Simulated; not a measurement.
# Magnetic transition of MnO from computed couplings

Manganosite (MnO) in the cubic space group Fm3̄m; a = 4.446 Å. Exchange couplings were calculated with the PBEsol+U functional (a plane-wave cutoff of 420 eV and 10 × 10 × 5 k-points for the magnetic cell of 4 atoms), with U = 3.2 eV on Mn d, in the antiferromagnetic state. A classical Heisenberg model with these couplings (pairs out to 6.3 Å, 512 spins in a periodic cell) was then sampled by Monte Carlo. The order parameter is 1 when all spins follow the pattern of the state that the couplings come from.

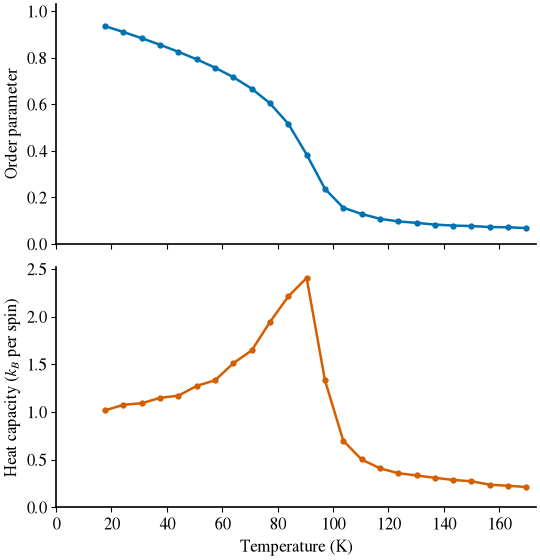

The heat capacity is highest at 90 K, and the order parameter falls through one half at 85 K. Mean-field theory with the same couplings gives 148 K, 63 % more: it leaves out fluctuations, and the small cell moves the peak down by a few per cent too. Above the transition the order parameter doesn't drop to zero, because the cell holds only 512 spins. The measured Néel temperature is about 118 K (arXiv:1410.6377); the peak computed here lies 23 % below it.

Cost of the run (SCF, exchange couplings and bands, from a saved state, PBEsol+U, spin-polarised, MnO, 4 atoms, k-mesh 10×10×5, cutoff 420 eV): 23 min of wall time on 2 threads of Arm Neoverse V2, shared host. The earlier runs whose files it reads are not counted.
